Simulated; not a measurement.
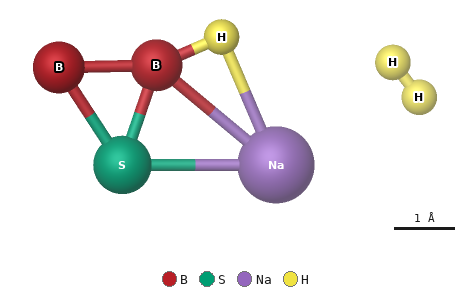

Fig. 1: The structure (ball-and-stick view, seen at a tilt). Sticks mark near contacts. Bond lengths as drawn: B–B 1.67 Å, B–H 1.21 Å, B–Na 2.68 Å, B–S 1.78 to 1.99 Å, H–H 0.75 Å, H–Na 2.37 Å and Na–S 2.63 Å.

Run report: NaB$_{2}$H$_{3}$S, single-point calculation

The run: single-point calculation of NaB$_{2}$H$_{3}$S. Method and program: RKS B3LYP-D4/def2-TZVPP.

The geometry comes from this level: PBE0-D4/def2-TZVP.

Input file:
```yaml
crystal:
  periodic: [false, false, false]
  atoms:
    - {symbol: B, position_ang: [0.194619, -2.420568, 1.710228]}
    - {symbol: S, position_ang: [-1.083228, -0.891140, 1.644320]}
    - {symbol: B, position_ang: [0.328606, -1.176327, 0.599567]}
    - {symbol: Na, position_ang: [-0.917187, 1.092046, -0.078634]}
    - {symbol: H, position_ang: [0.640548, 1.882273, -2.050786]}
    - {symbol: H, position_ang: [0.187580, 2.475545, -2.115514]}
    - {symbol: H, position_ang: [0.788692, -0.542043, -0.318131]}
basis:
  gaussian: {orbitals: def2-TZVPP}
hamiltonian: {xc: {name: B3LYP}, dispersion: d4}
```

Hardware: 2 threads of Arm Neoverse V2, 95 GiB of memory available, shared host.

Launch command:
```bash
dft run in.yaml --threads 2 --pin off --events-out ev --progress --plain --max-ram 4352MiB
```

Output:
```
Functional definition: B3LYP
  name "B3LYP"
  cite "Stephens, Devlin, Chabalowski & Frisch, J. Phys. Chem. 98, 11623 (1994) doi:10.1021/j100096a001"
  cite "Becke, Phys. Rev. A 38, 3098 (1988) doi:10.1103/PhysRevA.38.3098"
  cite "Lee, Yang & Parr, Phys. Rev. B 37, 785 (1988) doi:10.1103/PhysRevB.37.785"
  cite "Vosko, Wilk & Nusair, Can. J. Phys. 58, 1200 (1980) doi:10.1139/p80-159"
  parameter a0 = 0.2
  parameter ax = 0.72
  parameter ac = 0.81
  exchange = (1 - a0 - ax)*slater_x + ax*b88_x + a0*exact_x
  correlation = (1 - ac)*vwn_rpa_c + ac*lyp_c
1088 factors; their error is unknown
mean field evaluation 1: about -16646.2195 eV, gradient 4.1e1 eV
mean field evaluation 2: about -16610.5680 eV, gradient 8.7e1 eV
mean field evaluation 4: about -16651.7249 eV, gradient 7.4e0 eV
mean field evaluation 8: about -16651.9123 eV, gradient 8.8e-2 eV
mean field evaluation 16: about -16651.9331 eV, gradient 5.5e-5 eV
mean field -16651.93314495 eV, -611.9472559911 hartree, gradient 5.5e-5 eV, S^2 0.000000; 0 other end points of the search recorded, 0 dependent functions left out
reference -16651.93341791 eV, -611.9472660224 hartree; 20, 20 occupied and 158, 158 virtual orbitals, 1088 factors
Total energy: -16652.16931927 eV, -611.9559352374 hartree
```

Summary:

- outcome: converged
- total energy: −16652.1693 eV
- mean-field energy: −16651.9334 eV
- dispersion energy: −0.2359 eV
- SCF solution under orbital rotations: stable
- wall time: 3.2 s (CPU time 6 s)
- peak memory: 0.28 GiB
